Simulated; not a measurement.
**CH5 (doublet): from Hartree-Fock to the top rungs at distance H1–H2 along a hydrogen transfer = 0.745 Å, 6-31G**

How much of the correlation energy of CH5 (doublet) does each wave-function method recover here?

Method: 6-31G, core rule «outside noble gas», up to 1 orbitals frozen; program: unnamed code, Gaussian basis.

Plan: UHF; CCSD(T) on ROHF; CCSD(T) on UHF; BCCD(T) on ROHF; CISD; CCSDT(Q) on ROHF; CCSDT(Q) on UHF; CCSDTQ on ROHF; CASSCF and MRCISD+Q, 3 electrons in 3 orbitals; CASSCF and NEVPT2, 3 electrons in 3 orbitals; CASSCF and MRCISD+Q, 9 electrons in 9 orbitals; CASSCF and MRCISD+Q(relaxed), 9 electrons in 9 orbitals; CASSCF and NEVPT2, 9 electrons in 9 orbitals; Full CI.

14 further runs of the same task are left out: 6 that didn't finish, 8 set aside as unsound or not needed.

**1. What is computed**

The geometry derives from fragments relaxed apart (PBE0/def2-TZVP) and kept rigid, so it is no stationary point. A hydrogen atom is moved between rigid fragments.

6 atoms, charge 0, spin multiplicity 2.

Atoms are counted from 1 here; the program's logs count them from 0.

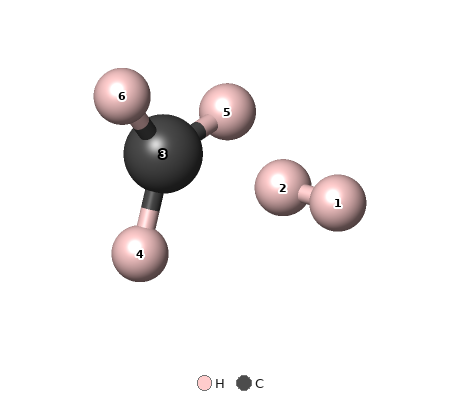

The structure; hydrogen pink, carbon dark grey; atoms are numbered from 1 in the order of the file.

Coordinates:

```xyz
6
charge 0, multiplicity 2
H    -2.1409    0.0000    0.0000
H    -1.3959    0.0000    0.0000
C     0.2371    0.0000    0.0000
H     0.2371   -1.0800    0.0000
H     0.2371    0.5400    0.9353
H     0.2371    0.5400   -0.9353
```

In the tables R marks a restricted open-shell determinant and U an unrestricted one; 'valence' is the active space of 9 electrons in 9 orbitals; 'pair' is the active space of 3 electrons in 3 orbitals; energies count from the table's Hartree-Fock row.

**2. UHF**

The input, in.yaml:

```yaml
crystal:
  periodic: [false, false, false]
  atoms:
    - {symbol: H, position_ang: [-2.140888, 0.000000, 0.000000]}
    - {symbol: H, position_ang: [-1.395888, 0.000000, 0.000000]}
    - {symbol: C, position_ang: [0.237112, 0.000000, 0.000000]}
    - {symbol: H, position_ang: [0.237112, -1.080023, 0.000000]}
    - {symbol: H, position_ang: [0.237112, 0.540011, 0.935327]}
    - {symbol: H, position_ang: [0.237112, 0.540012, -0.935327]}
basis:
  gaussian: {orbitals: 6-31G}
magnetization: {spin_polarized: true, initial_magnetization: 1}
hamiltonian: {xc: hf}
output: {orbitals: {seedname: orbitals}}
```

Command:

```bash
$ dft run in.yaml --threads 1 --pin off --events-out ev --progress --plain --max-ram 2393MiB
```

The log of the run:

```text
Functional definition: HF
  name "HF"
  cite "Fock, Z. Phys. 61, 126 (1930) doi:10.1007/BF01340294"
  parent pbe
  exchange = exact_x
  correlation = 0
287 factors; integrals over basis functions are off by at most 1.0e-3 eV
mean field evaluation 1: about -1105.2523 eV, gradient 1.0e1 eV
mean field evaluation 2: about -1105.2482 eV, gradient 1.0e1 eV
mean field evaluation 4: about -1106.0577 eV, gradient 1.3e0 eV
mean field evaluation 8: about -1106.0840 eV, gradient 4.5e-3 eV
mean field -1106.08402010 eV, -40.6478380081 hartree, gradient 7.4e-6 eV, S^2 0.769629; 0 other end points of the search recorded, 0 dependent functions left out
reference -1106.08402010 eV, -40.6478380081 hartree; 6, 5 occupied and 13, 14 virtual orbitals, 287 factors
Total energy: -1106.08402010 eV, -40.6478380081 hartree
```

It took 0.62 s on 1 thread of Arm Neoverse V1, shared host.

From the report: ⟨S²⟩ of the determinant 0.770 (pure doublet: 0.75).

**3. CCSD(T) on ROHF**

Edit in.yaml of step 2 so:

```diff
@@ -11,4 +11,3 @@
   gaussian: {orbitals: 6-31G}
-magnetization: {spin_polarized: true, initial_magnetization: 1}
-hamiltonian: {xc: hf}
-output: {orbitals: {seedname: orbitals}}
+magnetization: {spin_polarized: false, initial_magnetization: 1}
+correlation: {method: ccsd_t, electrons: outside_noble_gas}
```

Launched as before.

The log of the run, shortened:

```text
Functional definition: HF
  name "HF"
  cite "Fock, Z. Phys. 61, 126 (1930) doi:10.1007/BF01340294"
  parent pbe
[...]
287 factors; integrals over basis functions are off by at most 1.0e-3 eV
[...]
mean field -1105.95494943 eV, -40.6430947482 hartree, gradient 1.6e-6 eV, S^2 0.750000; 1 other end points of the search recorded, 0 dependent functions left out
[...]
1 core orbitals not correlated: weight in the atoms' cores, before any rotation towards them, 1.000 or more for the frozen orbitals, at most 0.000 for the correlated occupied ones
reference -1105.95494943 eV, -40.6430947482 hartree; 5, 4 occupied and 13, 14 virtual orbitals, 287 factors
second order -2.63523811 eV of doubles, -0.05787322 eV of singles
cycle   1  -3.16583465 eV  change   -4.7e-1 eV  update   5.0e-2
[...]
cycle  10  -3.39886279 eV  change   -7.2e-8 eV  update   3.0e-6
perturbative correction -0.03785975 eV, -0.0013913201 hartree
Total energy: -1109.39167196 eV, -40.7693919720 hartree
```

It took 0.91 s on 1 thread of Arm Neoverse V1, shared host.

From the report: correlation -3.4367 eV; T1 0.019; largest double amplitude 0.05.

**4. CCSD(T) on UHF**

Edit in.yaml of step 3 so:

```diff
@@ -11,3 +11,3 @@
   gaussian: {orbitals: 6-31G}
-magnetization: {spin_polarized: false, initial_magnetization: 1}
+magnetization: {spin_polarized: true, initial_magnetization: 1}
 correlation: {method: ccsd_t, electrons: outside_noble_gas}
```

Launched as before.

The log of the run, shortened:

```text
Functional definition: HF
  name "HF"
  cite "Fock, Z. Phys. 61, 126 (1930) doi:10.1007/BF01340294"
  parent pbe
[...]
287 factors; integrals over basis functions are off by at most 1.0e-3 eV
[...]
mean field -1106.08402010 eV, -40.6478380081 hartree, gradient 4.1e-6 eV, S^2 0.769629; 1 other end points of the search recorded, 0 dependent functions left out
1 core orbitals not correlated: weight in the atoms' cores, before any rotation towards them, 1.000 or more for the frozen orbitals, at most 0.000 for the correlated occupied ones
reference -1106.08402010 eV, -40.6478380081 hartree; 5, 4 occupied and 13, 14 virtual orbitals, 287 factors
second order -2.59170584 eV of doubles, -0.00000000 eV of singles
cycle   1  -3.04508660 eV  change   -4.5e-1 eV  update   4.7e-2
[...]
cycle   9  -3.26974207 eV  change    2.3e-6 eV  update   1.0e-5
perturbative correction -0.03744348 eV, -0.0013760225 hartree
Total energy: -1109.39120566 eV, -40.7693748355 hartree
```

Run time: 0.36 s. Hardware: 1 thread of Arm Neoverse V1, shared host.

From the report: ⟨S²⟩ of the determinant 0.770 (pure doublet: 0.75); correlation -3.3072 eV; T1 0.009; largest double amplitude 0.05.

**5. BCCD(T) on ROHF**

Edit in.yaml of step 4 so:

```diff
@@ -11,3 +11,3 @@
   gaussian: {orbitals: 6-31G}
-magnetization: {spin_polarized: true, initial_magnetization: 1}
-correlation: {method: ccsd_t, electrons: outside_noble_gas}
+magnetization: {spin_polarized: false, initial_magnetization: 1}
+correlation: {method: bccd_t, electrons: outside_noble_gas}
```

The command is unchanged.

The log of the run, shortened:

```text
Functional definition: HF
  name "HF"
  cite "Fock, Z. Phys. 61, 126 (1930) doi:10.1007/BF01340294"
  parent pbe
[...]
287 factors; integrals over basis functions are off by at most 1.0e-3 eV
[...]
mean field -1105.95494943 eV, -40.6430947482 hartree, gradient 1.6e-6 eV, S^2 0.750000; 1 other end points of the search recorded, 0 dependent functions left out
[...]
1 core orbitals not correlated: weight in the atoms' cores, before any rotation towards them, 1.000 or more for the frozen orbitals, at most 0.000 for the correlated occupied ones
reference -1105.95494943 eV, -40.6430947482 hartree; 5, 4 occupied and 13, 14 virtual orbitals, 287 factors
second order -2.63523811 eV of doubles, -0.05787322 eV of singles
cycle   1  -3.18395330 eV  change   -4.9e-1 eV  update   5.1e-2
[...]
cycle  10  -3.39662461 eV  change    2.9e-6 eV  update   3.8e-6
perturbative correction -0.03961940 eV, -0.0014559861 hartree
Total energy: -1109.39119344 eV, -40.7693743864 hartree
```

Wall time 0.48 s (1 thread of Arm Neoverse V1, shared host).

From the report: correlation -3.4362 eV; largest double amplitude 0.05.

**6. CISD**

Edit in.yaml of step 5 so:

```diff
@@ -12,2 +12,2 @@
 magnetization: {spin_polarized: false, initial_magnetization: 1}
-correlation: {method: bccd_t, electrons: outside_noble_gas}
+correlation: {active_space: {ras: {orbitals: [4, 1, 13], electrons: 9, max_holes: 2, max_particles: 2}, fixed_orbitals: true}}
```

Same command.

The log of the run:

```text
Functional definition: HF
  name "HF"
  cite "Fock, Z. Phys. 61, 126 (1930) doi:10.1007/BF01340294"
  parent pbe
  exchange = exact_x
  correlation = 0
287 factors; integrals over basis functions are off by at most 1.0e-3 eV
mean field evaluation 1: about -1105.2308 eV, gradient 1.3e1 eV
mean field evaluation 2: about -1105.2267 eV, gradient 1.3e1 eV
mean field evaluation 4: about -1105.9420 eV, gradient 1.6e0 eV
mean field evaluation 8: about -1105.9549 eV, gradient 2.9e-5 eV
mean field -1105.95494943 eV, -40.6430947482 hartree, gradient 1.6e-6 eV, S^2 0.750000; 0 other end points of the search recorded, 0 dependent functions left out
reference -1105.95494943 eV, -40.6430947482 hartree; 6, 5 occupied and 13, 14 virtual orbitals, 287 factors
state -1109.20425129 eV, -40.7625043893 hartree
Total energy: -1109.20425129 eV, -40.7625043893 hartree
```

Wall time 0.33 s (1 thread of Arm Neoverse V1, shared host).

From the report: 3,916 determinants.

**7. CCSDT(Q) on ROHF**

Edit in.yaml of step 6 so:

```diff
@@ -12,2 +12,2 @@
 magnetization: {spin_polarized: false, initial_magnetization: 1}
-correlation: {active_space: {ras: {orbitals: [4, 1, 13], electrons: 9, max_holes: 2, max_particles: 2}, fixed_orbitals: true}}
+correlation: {method: ccsdt_q, electrons: outside_noble_gas}
```

Same command.

The log of the run, shortened:

```text
Functional definition: HF
  name "HF"
  cite "Fock, Z. Phys. 61, 126 (1930) doi:10.1007/BF01340294"
  parent pbe
[...]
440 factors; integrals over basis functions are off by at most 6.6e-8 eV
[...]
mean field -1105.95491363 eV, -40.6430934327 hartree, gradient 1.6e-6 eV, S^2 0.750000; 1 other end points of the search recorded, 0 dependent functions left out
[...]
1 core orbitals not correlated: weight in the atoms' cores, before any rotation towards them, 1.000 or more for the frozen orbitals, at most 0.000 for the correlated occupied ones
reference -1105.95491363 eV, -40.6430934327 hartree; 5, 4 occupied and 13, 14 virtual orbitals, 440 factors
second order -2.63530450 eV of doubles, -0.05787225 eV of singles
cycle   1  -3.16586561 eV  change   -4.7e-1 eV  update   5.2e-2
[...]
cycle  14  -3.44413823 eV  change    3.6e-7 eV  update   1.0e-7
perturbative correction -0.00238078 eV, -0.0000874920 hartree
Total energy: -1109.40143264 eV, -40.7697506703 hartree
```

It took 2.7 s on 1 thread of Arm Neoverse V1, shared host.

From the report: correlation -3.4465 eV; T1 0.019; largest double amplitude 0.06.

**8. CCSDT(Q) on UHF**

Edit in.yaml of step 7 so:

```diff
@@ -11,3 +11,3 @@
   gaussian: {orbitals: 6-31G}
-magnetization: {spin_polarized: false, initial_magnetization: 1}
+magnetization: {spin_polarized: true, initial_magnetization: 1}
 correlation: {method: ccsdt_q, electrons: outside_noble_gas}
```

Launched as before.

The log of the run, shortened:

```text
Functional definition: HF
  name "HF"
  cite "Fock, Z. Phys. 61, 126 (1930) doi:10.1007/BF01340294"
  parent pbe
[...]
440 factors; integrals over basis functions are off by at most 6.6e-8 eV
[...]
mean field -1106.08398132 eV, -40.6478365830 hartree, gradient 4.1e-6 eV, S^2 0.769629; 1 other end points of the search recorded, 0 dependent functions left out
1 core orbitals not correlated: weight in the atoms' cores, before any rotation towards them, 1.000 or more for the frozen orbitals, at most 0.000 for the correlated occupied ones
reference -1106.08398132 eV, -40.6478365830 hartree; 5, 4 occupied and 13, 14 virtual orbitals, 440 factors
second order -2.59177166 eV of doubles, -0.00000000 eV of singles
cycle   1  -3.04511962 eV  change   -4.5e-1 eV  update   4.9e-2
[...]
cycle  14  -3.31534041 eV  change    2.7e-7 eV  update   1.2e-7
perturbative correction -0.00244400 eV, -0.0000898152 hartree
Total energy: -1109.40176573 eV, -40.7697629110 hartree
```

It took 2.4 s on 1 thread of Arm Neoverse V1, shared host.

From the report: ⟨S²⟩ of the determinant 0.770 (pure doublet: 0.75); correlation -3.3178 eV; T1 0.009; largest double amplitude 0.06.

**9. CCSDTQ on ROHF**

Edit in.yaml of step 8 so:

```diff
@@ -11,3 +11,3 @@
   gaussian: {orbitals: 6-31G}
-magnetization: {spin_polarized: true, initial_magnetization: 1}
-correlation: {method: ccsdt_q, electrons: outside_noble_gas}
+magnetization: {spin_polarized: false, initial_magnetization: 1}
+correlation: {method: ccsdtq, electrons: outside_noble_gas}
```

Same command.

The log of the run, shortened:

```text
Functional definition: HF
  name "HF"
  cite "Fock, Z. Phys. 61, 126 (1930) doi:10.1007/BF01340294"
  parent pbe
[...]
440 factors; integrals over basis functions are off by at most 6.6e-8 eV
[...]
mean field -1105.95491363 eV, -40.6430934327 hartree, gradient 1.6e-6 eV, S^2 0.750000; 1 other end points of the search recorded, 0 dependent functions left out
[...]
1 core orbitals not correlated: weight in the atoms' cores, before any rotation towards them, 1.000 or more for the frozen orbitals, at most 0.000 for the correlated occupied ones
reference -1105.95491363 eV, -40.6430934327 hartree; 5, 4 occupied and 13, 14 virtual orbitals, 440 factors
second order -2.63530450 eV of doubles, -0.05787225 eV of singles
cycle   1  -3.16586561 eV  change   -4.7e-1 eV  update   5.2e-2
[...]
cycle  13  -3.44662740 eV  change   -1.6e-7 eV  update   5.6e-7
Total energy: -1109.40154103 eV, -40.7697546536 hartree
```

Wall time 27 s (1 thread of Arm Neoverse V1, shared host); peak memory 0.29 GiB.

From the report: correlation -3.4466 eV; T1 0.019; largest double amplitude 0.06.

**10. CASSCF and MRCISD+Q, 3 electrons in 3 orbitals**

Edit in.yaml of step 9 so:

```diff
@@ -12,2 +12,2 @@
 magnetization: {spin_polarized: false, initial_magnetization: 1}
-correlation: {method: ccsdtq, electrons: outside_noble_gas}
+correlation: {method: fic_mrcisd_q, electrons: outside_noble_gas, active_space: {window: {electrons: 3, orbitals: 3}}}
```

Same command.

The log of the run, shortened:

```text
Functional definition: HF
  name "HF"
  cite "Fock, Z. Phys. 61, 126 (1930) doi:10.1007/BF01340294"
  parent pbe
[...]
287 factors; integrals over basis functions are off by at most 1.0e-3 eV
[...]
mean field -1105.95494943 eV, -40.6430947482 hartree, gradient 1.6e-6 eV, S^2 0.750000; 0 other end points of the search recorded, 0 dependent functions left out
reference -1105.95494943 eV, -40.6430947482 hartree; 6, 5 occupied and 13, 14 virtual orbitals, 287 factors
state -1106.47396248 eV, -40.6621681260 hartree
contracted CI cycle   1: correlation 0.00000000 eV, 0.0000000000 hartree, residual 1.34e1 eV
contracted CI cycle   2: correlation -2.67182832 eV, -0.0981878797 hartree, residual 2.32e0 eV
contracted CI cycle   3: correlation -2.76840615 eV, -0.1017370496 hartree, residual 5.73e-1 eV
contracted CI cycle   4: correlation -2.77442957 eV, -0.1019584060 hartree, residual 1.34e-1 eV
[...]
contracted CI cycle   3: correlation -2.81935144 eV, -0.1036092546 hartree, residual 7.21e-1 eV
contracted CI cycle   4: correlation -2.82945614 eV, -0.1039805952 hartree, residual 2.03e-1 eV
contracted CI cycle   5: correlation -2.83033848 eV, -0.1040130208 hartree, residual 6.80e-2 eV
contracted CI cycle   6: correlation -2.83044795 eV, -0.1040170435 hartree, residual 2.40e-2 eV
contracted CI cycle   7: correlation -2.83045988 eV, -0.1040174822 hartree, residual 8.84e-3 eV
contracted CI cycle   8: correlation -2.83046119 eV, -0.1040175301 hartree, residual 3.04e-3 eV
contracted CI cycle   9: correlation -2.83046135 eV, -0.1040175362 hartree, residual 8.49e-4 eV
state -1106.41537832 eV, -40.6600151980 hartree; corrected -1109.39928976 eV, -40.7696719208 hartree
state -1106.41537832 eV, -40.6600151980 hartree; corrected -1109.39928976 eV, -40.7696719208 hartree
WARN: the results are in doubt because another end's mean lies 0.059 eV lower, and its corrected mean 0.012 eV higher
Total energy: -1109.39928976 eV, -40.7696719208 hartree
In doubt: another end's mean lies 0.059 eV lower, and its corrected mean 0.012 eV higher
```

It took 0.9 s on 1 thread of Arm Neoverse V1, shared host.

From the report: 9 determinants; active occupations 1.98, 1.00, 0.02. Mind the lines of doubt at the end of the log.

**11. CASSCF and NEVPT2, 3 electrons in 3 orbitals**

Edit in.yaml of step 10 so:

```diff
@@ -12,2 +12,2 @@
 magnetization: {spin_polarized: false, initial_magnetization: 1}
-correlation: {method: fic_mrcisd_q, electrons: outside_noble_gas, active_space: {window: {electrons: 3, orbitals: 3}}}
+correlation: {method: sc_nevpt2, electrons: outside_noble_gas, active_space: {window: {electrons: 3, orbitals: 3}}}
```

Same command.

The log of the run, shortened:

```text
Functional definition: HF
  name "HF"
  cite "Fock, Z. Phys. 61, 126 (1930) doi:10.1007/BF01340294"
  parent pbe
[...]
287 factors; integrals over basis functions are off by at most 1.0e-3 eV
[...]
mean field -1105.95494943 eV, -40.6430947482 hartree, gradient 1.6e-6 eV, S^2 0.750000; 0 other end points of the search recorded, 0 dependent functions left out
reference -1105.95494943 eV, -40.6430947482 hartree; 6, 5 occupied and 13, 14 virtual orbitals, 287 factors
state -1106.47396248 eV, -40.6621681260 hartree
state -1106.47396248 eV, -40.6621681260 hartree; corrected -1108.78733352 eV, -40.7471829436 hartree
state -1106.41537832 eV, -40.6600151980 hartree
state -1106.41537832 eV, -40.6600151980 hartree; corrected -1108.73208083 eV, -40.7451524447 hartree
state -1106.47396248 eV, -40.6621681260 hartree; corrected -1108.78733352 eV, -40.7471829436 hartree
[...]
Total energy: -1108.78733352 eV, -40.7471829436 hartree
```

It took 0.21 s on 1 thread of Arm Neoverse V1, shared host.

From the report: 9 determinants; active occupations 1.98, 1.00, 0.02.

**12. CASSCF and MRCISD+Q, 9 electrons in 9 orbitals**

Edit in.yaml of step 11 so:

```diff
@@ -12,2 +12,2 @@
 magnetization: {spin_polarized: false, initial_magnetization: 1}
-correlation: {method: sc_nevpt2, electrons: outside_noble_gas, active_space: {window: {electrons: 3, orbitals: 3}}}
+correlation: {method: fic_mrcisd_q, electrons: outside_noble_gas, active_space: {window: {electrons: 9, orbitals: 9}, shells: [{species: C, l: s, shell: 2}, {species: C, l: p, shell: 2}, {species: H, l: s, shell: 1}]}}
```

Launched as before.

The log of the run, shortened:

```text
Functional definition: HF
  name "HF"
  cite "Fock, Z. Phys. 61, 126 (1930) doi:10.1007/BF01340294"
  parent pbe
[...]
440 factors; integrals over basis functions are off by at most 6.6e-8 eV
[...]
mean field -1105.95491363 eV, -40.6430934327 hartree, gradient 1.6e-6 eV, S^2 0.750000; 0 other end points of the search recorded, 0 dependent functions left out
reference -1105.95491363 eV, -40.6430934327 hartree; 6, 5 occupied and 13, 14 virtual orbitals, 440 factors
state -1108.22383828 eV, -40.7264748757 hartree
contracted CI cycle   1: correlation 0.00000000 eV, 0.0000000000 hartree, residual 8.51e0 eV
contracted CI cycle   2: correlation -1.08988204 eV, -0.0400524263 hartree, residual 1.94e0 eV
contracted CI cycle   3: correlation -1.14527217 eV, -0.0420879760 hartree, residual 3.71e-1 eV
contracted CI cycle   4: correlation -1.14734436 eV, -0.0421641274 hartree, residual 8.34e-2 eV
contracted CI cycle   5: correlation -1.14744296 eV, -0.0421677509 hartree, residual 1.78e-2 eV
contracted CI cycle   6: correlation -1.14744750 eV, -0.0421679179 hartree, residual 3.86e-3 eV
contracted CI cycle   7: correlation -1.14744771 eV, -0.0421679255 hartree, residual 7.26e-4 eV
state -1108.22383828 eV, -40.7264748757 hartree; corrected -1109.39359814 eV, -40.7694627575 hartree
Total energy: -1109.39359814 eV, -40.7694627575 hartree
Checks for a lower state left out: starts, orbital_swaps
```

It took 3.5 s on 1 thread of Arm Neoverse V1, shared host; peak memory 0.31 GiB.

From the report: 8,036 determinants; active occupations 1.98, 1.98, 1.98, 1.98, 1.00, 0.03, 0.02, 0.02, 0.02.

**13. CASSCF and MRCISD+Q(relaxed), 9 electrons in 9 orbitals**

Edit in.yaml of step 12 so:

```diff
@@ -12,2 +12,2 @@
 magnetization: {spin_polarized: false, initial_magnetization: 1}
-correlation: {method: fic_mrcisd_q, electrons: outside_noble_gas, active_space: {window: {electrons: 9, orbitals: 9}, shells: [{species: C, l: s, shell: 2}, {species: C, l: p, shell: 2}, {species: H, l: s, shell: 1}]}}
+correlation: {method: fic_mrcisd_q_relaxed, electrons: outside_noble_gas, active_space: {window: {electrons: 9, orbitals: 9}, shells: [{species: C, l: s, shell: 2}, {species: C, l: p, shell: 2}, {species: H, l: s, shell: 1}]}}
```

The command is unchanged.

The log of the run, shortened:

```text
Functional definition: HF
  name "HF"
  cite "Fock, Z. Phys. 61, 126 (1930) doi:10.1007/BF01340294"
  parent pbe
[...]
440 factors; integrals over basis functions are off by at most 6.6e-8 eV
[...]
mean field -1105.95491363 eV, -40.6430934327 hartree, gradient 1.6e-6 eV, S^2 0.750000; 0 other end points of the search recorded, 0 dependent functions left out
reference -1105.95491363 eV, -40.6430934327 hartree; 6, 5 occupied and 13, 14 virtual orbitals, 440 factors
state -1108.22383828 eV, -40.7264748757 hartree
contracted CI cycle   1: correlation 0.00000000 eV, 0.0000000000 hartree, residual 8.51e0 eV
contracted CI cycle   2: correlation -1.08988204 eV, -0.0400524263 hartree, residual 2.07e0 eV
contracted CI cycle   3: correlation -1.14790648 eV, -0.0421847849 hartree, residual 7.52e-1 eV
contracted CI cycle   4: correlation -1.15553431 eV, -0.0424651028 hartree, residual 2.58e-1 eV
contracted CI cycle   5: correlation -1.15652392 eV, -0.0425014702 hartree, residual 9.76e-2 eV
contracted CI cycle   6: correlation -1.15668385 eV, -0.0425073476 hartree, residual 4.02e-2 eV
contracted CI cycle   7: correlation -1.15671251 eV, -0.0425084006 hartree, residual 2.09e-2 eV
contracted CI cycle   8: correlation -1.15672032 eV, -0.0425086878 hartree, residual 9.49e-3 eV
contracted CI cycle   9: correlation -1.15672176 eV, -0.0425087405 hartree, residual 3.71e-3 eV
contracted CI cycle  10: correlation -1.15672200 eV, -0.0425087495 hartree, residual 1.50e-3 eV
contracted CI cycle  11: correlation -1.15672203 eV, -0.0425087506 hartree, residual 5.82e-4 eV
state -1108.22383828 eV, -40.7264748757 hartree; corrected -1109.40341942 eV, -40.7698236829 hartree
Total energy: -1109.40341942 eV, -40.7698236829 hartree
Checks for a lower state left out: starts, orbital_swaps
```

It took 4.6 s on 1 thread of Arm Neoverse V1, shared host; peak memory 0.31 GiB.

From the report: 8,036 determinants; active occupations 1.98, 1.98, 1.98, 1.98, 1.00, 0.03, 0.02, 0.02, 0.02.

(Part 1 of 2 ends here.)
